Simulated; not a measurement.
# GaC (quartet): correlated methods under varied settings at distance C1–Ga2 = 1.834 Å

What do other methods and options give for GaC (quartet) at this geometry, and how long do they take?

The runs use an electronic-structure code, Gaussian basis; the settings change from run to run.

21 further runs of the same task are left out: 2 for a known fault of the program, 15 that didn't finish, 4 set aside as unsound or not needed.

## Step 1: The geometry

The geometry derives from a PBE0/def2-TZVP stationary point (not a proven minimum). One bond is set to the value named and the two fragments are kept rigid. No spin-orbit coupling is included. The filled d shell of Ga may be among the frozen orbitals whatever the setting's name suggests; the logs give the count.

2 atoms, charge 0, spin multiplicity 4.

Atoms are counted from 1 here; the program's logs count them from 0.

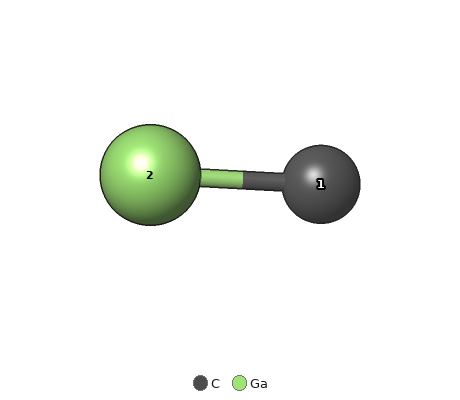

The structure; carbon dark grey, gallium green; atoms are numbered from 1 in the order of the file.

As a file:

```xyz
2
CGa
C     0.0000    0.0000    0.0000
Ga    0.0000    0.0000    1.8340
```

## Step 2: CASSCF(3,7)/cc-pVDZ

The input, in.yaml:

```yaml
crystal:
  periodic: [false, false, false]
  atoms:
    - {symbol: C, position_ang: [0.000000, 0.000000, 0.000000]}
    - {symbol: Ga, position_ang: [0.000000, 0.000000, 1.834000]}
basis:
  gaussian: {orbitals: cc-pVDZ}
magnetization: {spin_polarized: false, initial_magnetization: 3}
correlation: {active_space: {window: {electrons: 3, orbitals: 7}, states: [{multiplicity: 4, weights: [1, 0.5, 1]}]}}
```

Command:

```bash
dft run in.yaml --threads 1 --pin off --events-out ev --progress --plain --max-ram 2393MiB
```

Log:

```text
Functional definition: HF
  name "HF"
  cite "Fock, Z. Phys. 61, 126 (1930) doi:10.1007/BF01340294"
  parent pbe
  exchange = exact_x
  correlation = 0
777 factors; integrals over basis functions are off by at most 1.7e-7 eV
mean field evaluation 1: about -53358.9888 eV, gradient 7.8e0 eV
mean field evaluation 2: about -53358.9936 eV, gradient 7.8e0 eV
mean field evaluation 4: about -53359.7387 eV, gradient 2.6e0 eV
mean field evaluation 8: about -53360.0379 eV, gradient 1.6e-1 eV
mean field evaluation 16: about -53356.8370 eV, gradient 6.8e-1 eV
mean field evaluation 32: about -53356.8441 eV, gradient 1.1e-5 eV
mean field -53360.03897588 eV, -1960.9452636300 hartree, gradient 2.1e-6 eV, S^2 3.750000; 3 other end points of the search recorded, 0 dependent functions left out
reference -53360.03897588 eV, -1960.9452636300 hartree; 20, 17 occupied and 21, 24 virtual orbitals, 777 factors
state -53359.71841820 eV, -1960.9334833525 hartree
state -53356.00085156 eV, -1960.7968652985 hartree
state -53356.00085156 eV, -1960.7968652985 hartree
an earlier search ended where averaged states of different weights were degenerate, so these states were given the mean of their weights and the orbitals were optimised with it
Total energy: -53357.48787821 eV, -1960.8515125201 hartree
```

Run time: 4.9 s. Hardware: 1 thread of Arm Neoverse V2, shared host.

From the report: 35 determinants; active occupations (of the averaged states) 0.99, 0.99, 0.40, 0.31, 0.31, 0.00, 0.00.

## Step 3: CCSD(T) on UHF/cc-pVDZ

The input, in.yaml:

```yaml
crystal:
  periodic: [false, false, false]
  atoms:
    - {symbol: C, position_ang: [0.000000, 0.000000, 0.000000]}
    - {symbol: Ga, position_ang: [0.000000, 0.000000, 1.834000]}
basis:
  gaussian: {orbitals: cc-pVDZ}
magnetization: {spin_polarized: true, initial_magnetization: 3}
correlation: {method: ccsd_t, electrons: valence}
accuracy: high
```

The command is unchanged.

Log:

```text
Functional definition: HF
  name "HF"
  cite "Fock, Z. Phys. 61, 126 (1930) doi:10.1007/BF01340294"
  parent pbe
  exchange = exact_x
  correlation = 0
801 factors; integrals over basis functions are off by at most 4.4e-9 eV
mean field evaluation 1: about -53359.0571 eV, gradient 8.9e0 eV
mean field evaluation 2: about -53359.0644 eV, gradient 8.9e0 eV
mean field evaluation 4: about -53359.9370 eV, gradient 1.6e0 eV
mean field evaluation 8: about -53360.1033 eV, gradient 2.7e-1 eV
mean field evaluation 16: about -53359.7536 eV, gradient 4.2e0 eV
mean field evaluation 32: about -53360.0564 eV, gradient 1.7e0 eV
mean field evaluation 64: about -53356.7223 eV, gradient 1.4e1 eV
mean field evaluation 96: about -53356.2129 eV, gradient 1.0e1 eV
mean field evaluation 128: about -53356.1820 eV, gradient 7.0e-1 eV
mean field -53360.10669723 eV, -1960.9477523438 hartree, gradient 4.1e-8 eV, S^2 3.757827; 5 other end points of the search recorded, 0 dependent functions left out
determinant -53360.10669723 eV, -1960.9477523438 hartree, with singles and doubles -53364.29968974 eV, -1961.1018419763 hartree
determinant -53357.36838405 eV, -1960.8471211906 hartree, with singles and doubles -53361.52730739 eV, -1960.9999588043 hartree
determinant -53356.98099303 eV, -1960.8328848332 hartree, with singles and doubles -53361.45926081 eV, -1960.9974581384 hartree
10 core orbitals not correlated: weight in the atoms' cores, before any rotation towards them, 1.000 or more for the frozen orbitals, at most 0.000 for the correlated occupied ones
reference -53360.10669723 eV, -1960.9477523438 hartree; 10, 7 occupied and 21, 24 virtual orbitals, 801 factors
second order -3.32248461 eV of doubles, -0.00000000 eV of singles
cycle   1  -4.19273986 eV  change    2.5e-4 eV  update   1.6e-3
cycle   2  -4.19314630 eV  change   -4.1e-4 eV  update   1.0e-3
cycle   3  -4.19344987 eV  change   -3.0e-4 eV  update   5.5e-4
cycle   4  -4.19391023 eV  change   -4.6e-4 eV  update   3.2e-4
cycle   5  -4.19446409 eV  change   -5.5e-4 eV  update   1.2e-4
cycle   6  -4.19463673 eV  change   -1.7e-4 eV  update   4.7e-5
cycle   7  -4.19464597 eV  change   -9.2e-6 eV  update   1.8e-5
cycle   8  -4.19463507 eV  change    1.1e-5 eV  update   5.9e-6
cycle   9  -4.19463422 eV  change    8.5e-7 eV  update   1.8e-6
cycle  10  -4.19463476 eV  change   -5.3e-7 eV  update   8.9e-7
cycle  11  -4.19463528 eV  change   -5.3e-7 eV  update   3.4e-7
cycle  12  -4.19463535 eV  change   -7.0e-8 eV  update   1.1e-7
cycle  13  -4.19463539 eV  change   -3.5e-8 eV  update   4.7e-8
cycle  14  -4.19463537 eV  change    1.7e-8 eV  update   2.8e-8
cycle  15  -4.19463530 eV  change    7.3e-8 eV  update   1.0e-7
cycle  16  -4.19463525 eV  change    5.3e-8 eV  update   4.9e-8
cycle  17  -4.19463523 eV  change    2.0e-8 eV  update   1.7e-8
cycle  18  -4.19463522 eV  change    9.7e-9 eV  update   7.5e-9
cycle  19  -4.19463522 eV  change   -1.0e-9 eV  update   4.4e-9
cycle  20  -4.19463522 eV  change   -2.7e-9 eV  update   1.9e-9
cycle  21  -4.19463522 eV  change   -1.1e-9 eV  update  6.6e-10
perturbative correction -0.16544052 eV, -0.0060798269 hartree
Total energy: -53364.46677297 eV, -1961.1079821718 hartree
```

Run time: 3 s. Hardware: 1 thread of Arm Neoverse V2, shared host.

From the report: ⟨S²⟩ of the determinant 3.758 (pure quartet: 3.75); correlation -4.3601 eV; T1 0.032; largest double amplitude 0.08.

## Step 4: CISDT/STO-3G

The input, in.yaml:

```yaml
crystal:
  periodic: [false, false, false]
  atoms:
    - {symbol: C, position_ang: [0.000000, 0.000000, 0.000000]}
    - {symbol: Ga, position_ang: [0.000000, 0.000000, 1.834000]}
basis:
  gaussian: {orbitals: STO-3G}
magnetization: {spin_polarized: false, initial_magnetization: 3}
correlation: {active_space: {ras: {orbitals: [17, 3, 3], electrons: 37, max_holes: 3, max_particles: 3}, fixed_orbitals: true}}
```

Same command.

Log:

```text
Functional definition: HF
  name "HF"
  cite "Fock, Z. Phys. 61, 126 (1930) doi:10.1007/BF01340294"
  parent pbe
  exchange = exact_x
  correlation = 0
238 factors; integrals over basis functions are off by at most 4.1e-5 eV
mean field evaluation 1: about -52735.1857 eV, gradient 2.1e1 eV
mean field evaluation 2: about -52735.2003 eV, gradient 2.1e1 eV
mean field evaluation 4: about -52736.9414 eV, gradient 5.9e0 eV
mean field evaluation 8: about -52737.5926 eV, gradient 2.1e0 eV
mean field evaluation 16: about -52740.5201 eV, gradient 2.4e-1 eV
mean field evaluation 32: about -52741.1910 eV, gradient 6.3e-3 eV
mean field evaluation 64: about -52740.8996 eV, gradient 4.0e-5 eV
mean field evaluation 96: about -52741.1860 eV, gradient 5.3e-1 eV
mean field evaluation 128: about -52741.0333 eV, gradient 2.8e-3 eV
mean field evaluation 160: about -52740.4909 eV, gradient 1.5e0 eV
mean field evaluation 192: about -52740.9062 eV, gradient 3.3e-2 eV
mean field evaluation 224: about -52740.9010 eV, gradient 8.8e-2 eV
mean field evaluation 256: about -52737.5757 eV, gradient 2.2e-2 eV
mean field evaluation 288: about -52740.5355 eV, gradient 5.2e-1 eV
mean field -52741.19101733 eV, -1938.2030206237 hartree, gradient 1.5e-6 eV, S^2 3.750000; 24 other end points of the search recorded, 0 dependent functions left out
reference -52741.19101733 eV, -1938.2030206237 hartree; 20, 17 occupied and 3, 6 virtual orbitals, 238 factors
state -52744.56885036 eV, -1938.3271536979 hartree
Total energy: -52744.56885036 eV, -1938.3271536979 hartree
```

It took 11 s on 1 thread of Arm Neoverse V2, shared host.

From the report: 171,825 determinants.

## Step 5: CCSDT/aug-cc-pVDZ

The input, in.yaml:

```yaml
crystal:
  periodic: [false, false, false]
  atoms:
    - {symbol: C, position_ang: [0.000000, 0.000000, 0.000000]}
    - {symbol: Ga, position_ang: [0.000000, 0.000000, 1.834000]}
basis:
  gaussian: {orbitals: aug-cc-pVDZ}
magnetization: {spin_polarized: false, initial_magnetization: 3}
hamiltonian: {xc: {name: r2SCAN}}
correlation: {method: ccsdt, electrons: outside_noble_gas}
scf: {lower_state_search: light}
```

The command is unchanged.

Log:

```text
Functional definition: r2SCAN
  name "r2SCAN"
  cite "Furness, Kaplan, Ning, Perdew & Sun, J. Phys. Chem. Lett. 11, 8208 (2020) doi:10.1021/acs.jpclett.0c02405"
  cite "Furness, Kaplan, Ning, Perdew & Sun, J. Phys. Chem. Lett. 11, 9248 (2020) doi:10.1021/acs.jpclett.0c03077"
  parent r2scan
  parameter k0 = 0.174
  parameter k1 = 0.065
  parameter a1 = 4.9479
  exchange = r2scan_x(k0 = k0, k1 = k1, a1 = a1)
  correlation = r2scan_c
1016 factors; integrals over basis functions are off by at most 1.4e-7 eV
mean field evaluation 1: about -53402.3504 eV, gradient 3.2e1 eV
mean field evaluation 2: about -53402.3492 eV, gradient 3.2e1 eV
mean field evaluation 4: about -53406.8952 eV, gradient 8.9e0 eV
mean field evaluation 8: about -53407.7647 eV, gradient 1.5e-1 eV
mean field evaluation 16: about -53407.7664 eV, gradient 1.1e-4 eV
mean field evaluation 32: about -53388.5882 eV, gradient 1.6e1 eV
mean field -53407.76636473 eV, -1962.6992128196 hartree, gradient 3.4e-6 eV, S^2 3.750000; 0 other end points of the search recorded, 0 dependent functions left out
mean field evaluation 64: about -53360.1569 eV, gradient 1.7e-1 eV
15 core orbitals not correlated: weight in the atoms' cores, before any rotation towards them, 0.985 or more for the frozen orbitals, at most 0.012 for the correlated occupied ones
reference -53359.35876689 eV, -1960.9202664109 hartree; 5, 2 occupied and 39, 42 virtual orbitals, 1016 factors
second order -3.42932219 eV of doubles, -0.24941276 eV of singles
cycle   1  -4.03380761 eV  change   -3.5e-1 eV  update   8.2e-2
cycle   2  -4.30184800 eV  change   -2.7e-1 eV  update   4.1e-2
cycle   3  -4.45894463 eV  change   -1.6e-1 eV  update   2.0e-2
cycle   4  -4.46176615 eV  change   -2.8e-3 eV  update   8.1e-3
cycle   5  -4.46308050 eV  change   -1.3e-3 eV  update   5.5e-3
cycle   6  -4.46495484 eV  change   -1.9e-3 eV  update   2.9e-3
cycle   7  -4.46469123 eV  change    2.6e-4 eV  update   1.4e-3
cycle   8  -4.46463441 eV  change    5.7e-5 eV  update   7.2e-4
cycle   9  -4.46511609 eV  change   -4.8e-4 eV  update   3.2e-4
cycle  10  -4.46492810 eV  change    1.9e-4 eV  update   1.5e-4
cycle  11  -4.46484584 eV  change    8.2e-5 eV  update   7.7e-5
cycle  12  -4.46486357 eV  change   -1.8e-5 eV  update   3.2e-5
cycle  13  -4.46489011 eV  change   -2.7e-5 eV  update   1.6e-5
cycle  14  -4.46490507 eV  change   -1.5e-5 eV  update   8.1e-6
cycle  15  -4.46490979 eV  change   -4.7e-6 eV  update   3.7e-6
cycle  16  -4.46491001 eV  change   -2.2e-7 eV  update   1.8e-6
cycle  17  -4.46490963 eV  change    3.8e-7 eV  update   9.6e-7
cycle  18  -4.46490947 eV  change    1.5e-7 eV  update   6.0e-7
Total energy: -53363.82367636 eV, -1961.0843488076 hartree
```

Run time: 12 s. Hardware: 1 thread of Arm Neoverse V2, shared host.

From the report: correlation -4.4649 eV; T1 0.024; largest double amplitude 0.05. The orbitals are Kohn-Sham ones, so correlation energy and T1 don't compare with those on Hartree-Fock orbitals.

## Step 6: CCSDT on UHF/aug-cc-pVDZ

in.yaml: that of step 5 with these lines changed.

```diff
@@ -7,4 +7,3 @@
   gaussian: {orbitals: aug-cc-pVDZ}
-magnetization: {spin_polarized: false, initial_magnetization: 3}
-hamiltonian: {xc: {name: r2SCAN}}
+magnetization: {spin_polarized: true, initial_magnetization: 3}
 correlation: {method: ccsdt, electrons: outside_noble_gas}
```

Same command.

Log:

```text
Functional definition: HF
  name "HF"
  cite "Fock, Z. Phys. 61, 126 (1930) doi:10.1007/BF01340294"
  parent pbe
  exchange = exact_x
  correlation = 0
1016 factors; integrals over basis functions are off by at most 1.4e-7 eV
mean field evaluation 1: about -53358.7558 eV, gradient 1.1e1 eV
mean field evaluation 2: about -53358.7569 eV, gradient 1.1e1 eV
mean field evaluation 4: about -53359.9724 eV, gradient 1.7e0 eV
mean field evaluation 8: about -53360.1599 eV, gradient 8.7e-2 eV
mean field evaluation 16: about -53359.9713 eV, gradient 1.7e0 eV
mean field evaluation 32: about -53357.0672 eV, gradient 2.2e0 eV
mean field evaluation 64: about -53354.5754 eV, gradient 7.7e0 eV
mean field evaluation 96: about -53356.2103 eV, gradient 1.2e0 eV
mean field -53360.16023458 eV, -1960.9497198053 hartree, gradient 1.9e-6 eV, S^2 3.761174; 4 other end points of the search recorded, 0 dependent functions left out
determinant -53360.16023458 eV, -1960.9497198053 hartree, with singles and doubles -53363.90930869 eV, -1961.0874957373 hartree
determinant -53357.42786979 eV, -1960.8493072512 hartree, with singles and doubles -53361.18950016 eV, -1960.9875446175 hartree
15 core orbitals not correlated: weight in the atoms' cores, before any rotation towards them, 0.982 or more for the frozen orbitals, at most 0.016 for the correlated occupied ones
reference -53360.16023458 eV, -1960.9497198053 hartree; 5, 2 occupied and 39, 42 virtual orbitals, 1016 factors
second order -2.92789764 eV of doubles, -0.00000000 eV of singles
cycle   1  -3.45731340 eV  change   -5.3e-1 eV  update   8.5e-2
cycle   2  -3.81473846 eV  change   -3.6e-1 eV  update   4.5e-2
cycle   3  -3.90982060 eV  change   -9.5e-2 eV  update   3.0e-2
cycle   4  -3.94509192 eV  change   -3.5e-2 eV  update   2.0e-2
cycle   5  -3.96462721 eV  change   -2.0e-2 eV  update   1.0e-2
cycle   6  -3.97694542 eV  change   -1.2e-2 eV  update   5.4e-3
cycle   7  -3.97665685 eV  change    2.9e-4 eV  update   1.8e-3
cycle   8  -3.97837097 eV  change   -1.7e-3 eV  update   8.8e-4
cycle   9  -3.97905988 eV  change   -6.9e-4 eV  update   4.0e-4
cycle  10  -3.97849045 eV  change    5.7e-4 eV  update   1.8e-4
cycle  11  -3.97860097 eV  change   -1.1e-4 eV  update   8.4e-5
cycle  12  -3.97866135 eV  change   -6.0e-5 eV  update   4.2e-5
cycle  13  -3.97868717 eV  change   -2.6e-5 eV  update   2.4e-5
cycle  14  -3.97870083 eV  change   -1.4e-5 eV  update   1.0e-5
cycle  15  -3.97869531 eV  change    5.5e-6 eV  update   4.8e-6
cycle  16  -3.97869185 eV  change    3.5e-6 eV  update   2.7e-6
cycle  17  -3.97869156 eV  change    2.9e-7 eV  update   1.3e-6
cycle  18  -3.97869159 eV  change   -3.5e-8 eV  update   5.8e-7
Total energy: -53364.13892618 eV, -1961.0959340245 hartree
```

Wall time 8.5 s (1 thread of Arm Neoverse V2, shared host).

From the report: ⟨S²⟩ of the determinant 3.761 (pure quartet: 3.75); correlation -3.9787 eV; T1 0.056; largest double amplitude 0.06.

## Step 7: CCSD(T) on ROHF/aug-cc-pVDZ

The input, in.yaml:

```yaml
crystal:
  periodic: [false, false, false]
  atoms:
    - {symbol: C, position_ang: [0.000000, 0.000000, 0.000000]}
    - {symbol: Ga, position_ang: [0.000000, 0.000000, 1.834000]}
basis:
  gaussian: {orbitals: aug-cc-pVDZ}
magnetization: {spin_polarized: false, initial_magnetization: 3}
correlation: {method: ccsd_t, electrons: outside_noble_gas}
accuracy: high
output: {forces: true}
```

Launched as before.

Log:

```text
Functional definition: HF
  name "HF"
  cite "Fock, Z. Phys. 61, 126 (1930) doi:10.1007/BF01340294"
  parent pbe
  exchange = exact_x
  correlation = 0
1070 factors; integrals over basis functions are off by at most 4.2e-9 eV
mean field evaluation 1: about -53358.8315 eV, gradient 1.0e1 eV
mean field evaluation 2: about -53358.8488 eV, gradient 1.0e1 eV
mean field evaluation 4: about -53359.7475 eV, gradient 3.0e0 eV
mean field evaluation 8: about -53360.0232 eV, gradient 1.2e0 eV
mean field evaluation 16: about -53360.0821 eV, gradient 2.4e-8 eV
mean field evaluation 32: about -53360.0815 eV, gradient 1.4e-1 eV
mean field evaluation 64: about -53353.1624 eV, gradient 2.3e1 eV
mean field evaluation 96: about -53359.1626 eV, gradient 6.8e0 eV
mean field evaluation 128: about -53358.2772 eV, gradient 5.7e0 eV
mean field evaluation 160: about -53356.8924 eV, gradient 8.1e-1 eV
mean field evaluation 192: about -53356.9242 eV, gradient 6.0e-3 eV
mean field evaluation 224: about -53352.9282 eV, gradient 2.8e-1 eV
mean field evaluation 256: about -53358.4940 eV, gradient 1.2e1 eV
mean field evaluation 288: about -53356.0195 eV, gradient 7.2e-1 eV
mean field evaluation 320: about -53353.2280 eV, gradient 2.2e1 eV
mean field evaluation 352: about -53356.9242 eV, gradient 1.7e-2 eV
mean field evaluation 384: about -53355.8816 eV, gradient 4.9e-1 eV
mean field evaluation 416: about -53355.6962 eV, gradient 3.3e0 eV
mean field evaluation 448: about -53353.6654 eV, gradient 2.6e-2 eV
mean field -53360.08212723 eV, -1960.9468494129 hartree, gradient 8.4e-9 eV, S^2 3.750000; 6 other end points of the search recorded, 0 dependent functions left out
mean field evaluation 480: about -53360.1569 eV, gradient 1.7e-1 eV
determinant -53360.08212723 eV, -1960.9468494129 hartree, with singles and doubles -53363.90659879 eV, -1961.0873961504 hartree
determinant -53356.92417743 eV, -1960.8307968983 hartree, with singles and doubles -53361.21594487 eV, -1960.9885164427 hartree
15 core orbitals not correlated: weight in the atoms' cores, before any rotation towards them, 0.982 or more for the frozen orbitals, at most 0.015 for the correlated occupied ones
reference -53360.08212723 eV, -1960.9468494129 hartree; 5, 2 occupied and 39, 42 virtual orbitals, 1070 factors
second order -2.92648209 eV of doubles, -0.04458894 eV of singles
cycle   1  -3.83080656 eV  change   -1.5e-1 eV  update   2.8e-2
cycle   2  -3.84868412 eV  change   -1.8e-2 eV  update   1.1e-2
cycle   3  -3.85889965 eV  change   -1.0e-2 eV  update   5.3e-3
cycle   4  -3.86423679 eV  change   -5.3e-3 eV  update   2.8e-3
cycle   5  -3.86724385 eV  change   -3.0e-3 eV  update   1.5e-3
cycle   6  -3.86878240 eV  change   -1.5e-3 eV  update   6.6e-4
cycle   7  -3.86922787 eV  change   -4.5e-4 eV  update   2.6e-4
cycle   8  -3.86936525 eV  change   -1.4e-4 eV  update   1.0e-4
cycle   9  -3.86940768 eV  change   -4.2e-5 eV  update   4.5e-5
cycle  10  -3.86941882 eV  change   -1.1e-5 eV  update   2.0e-5
cycle  11  -3.86942242 eV  change   -3.6e-6 eV  update   8.4e-6
cycle  12  -3.86942247 eV  change   -5.4e-8 eV  update   3.5e-6
cycle  13  -3.86942260 eV  change   -1.3e-7 eV  update   1.5e-6
cycle  14  -3.86942306 eV  change   -4.6e-7 eV  update   6.0e-7
cycle  15  -3.86942298 eV  change    7.7e-8 eV  update   2.6e-7
cycle  16  -3.86942289 eV  change    9.1e-8 eV  update   1.4e-7
cycle  17  -3.86942278 eV  change    1.1e-7 eV  update   8.6e-8
cycle  18  -3.86942272 eV  change    5.5e-8 eV  update   4.4e-8
cycle  19  -3.86942265 eV  change    6.8e-8 eV  update   9.5e-8
cycle  20  -3.86942260 eV  change    4.9e-8 eV  update   3.3e-8
cycle  21  -3.86942259 eV  change    1.9e-8 eV  update   1.5e-8
cycle  22  -3.86942257 eV  change    1.2e-8 eV  update   6.9e-9
cycle  23  -3.86942257 eV  change    5.2e-9 eV  update   2.8e-9
cycle  24  -3.86942257 eV  change    2.2e-9 eV  update   1.2e-9
cycle  25  -3.86942257 eV  change   8.3e-10 eV  update  5.4e-10
cycle  26  -3.86942257 eV  change   1.8e-10 eV  update  2.2e-10
perturbative correction -0.14154822 eV, -0.0052018013 hartree
the calculation of the forces begins
Total energy: -53364.09309802 eV, -1961.0942498706 hartree
Atom 0 at     0.000000     0.000000     0.000000 Å, force    -0.000000    -0.000000    -3.718953 eV/Å
Atom 1 at     0.000000     0.000000     1.834000 Å, force     0.000000     0.000000     3.718953 eV/Å
Dipole moment:    -0.000000    -0.000000     0.304356 e Å
```

Run time: 12 s. Hardware: 1 thread of Arm Neoverse V2, shared host; peak memory 0.3 GiB.

From the report: correlation -4.0110 eV; T1 0.059; largest double amplitude 0.05.

## Step 8: All runs side by side

| level | correlated | functions | energy (eV) | time |
| --- | --- | --- | --- | --- |
| CASSCF(3,7)/cc-pVDZ (mean of several states) |  | 41 | -53357.4879 | 4.9 s |
| CCSD(T) on UHF/cc-pVDZ | valence | 41 | -53364.4668 | 3 s |
| CISDT/STO-3G | all | 23 | -52744.5689 | 11 s |
| CCSDT/aug-cc-pVDZ (on r2SCAN orbitals) | outside noble gas | 59 | -53363.8237 | 12 s |
| CCSDT on UHF/aug-cc-pVDZ | outside noble gas | 59 | -53364.1389 | 8.5 s |
| CCSD(T) on ROHF/aug-cc-pVDZ | outside noble gas | 59 | -53364.0931 | 12 s |

## Step 9: Summary of results

```
quantity                                         value
    runs                                             6
quickest                   CCSD(T) on UHF/cc-pVDZ, 3 s
 slowest  CCSDT/aug-cc-pVDZ (on r2SCAN orbitals), 12 s
```

Total energies in different bases, with other cores or another treatment of relativity can't be set against each other. CCSDT/aug-cc-pVDZ (on r2SCAN orbitals) took 4 times as long as CCSD(T) on UHF/cc-pVDZ; the jobs differ in more than the method.
